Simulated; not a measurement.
# RuP₃: crystal structure

RuP₃, triclinic, space group P1̄ (No. 2), with a = 5.920 Å, b = 5.974 Å, c = 8.143 Å, α = 68.7°, β = 70.3° and γ = 72.6°. This is the relaxed structure, by PBE.

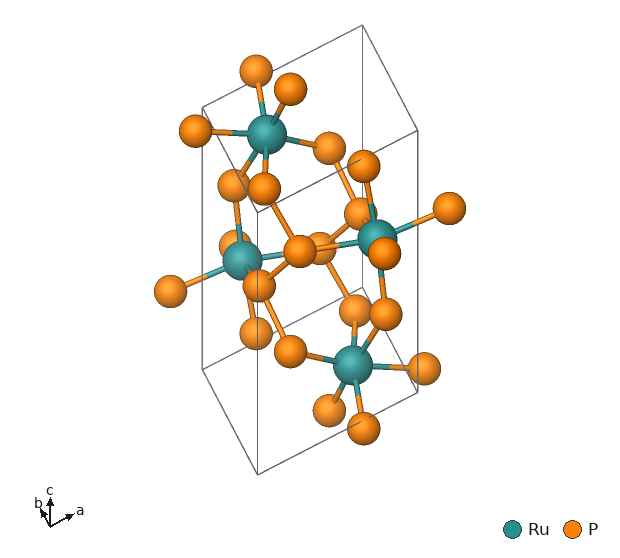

Thin lines mark the conventional cell. Atoms beyond the cell are drawn where they complete the neighbours of those inside.

Of the 4 Ru atoms in the cell, 2 have six P neighbours, 2.36–2.42 Å away. The other 2 have six P neighbours, 2.30–2.42 Å away, at the corners of a distorted octahedron. Taken together, the bonds run through the whole crystal in three dimensions.

The conventional cell holds 4 formula units in 247.4 Å³, which makes a density of 5.21 g/cm³. Whether RuP₃ takes this structure at room conditions isn't tested here.

Run time: 4.5 min on 1 thread of Intel Xeon Platinum 8488C (Sapphire Rapids), shared host (cell relaxation, PBE, P3Ru, 16 atoms, k-mesh 5×5×4, cutoff 420 eV).
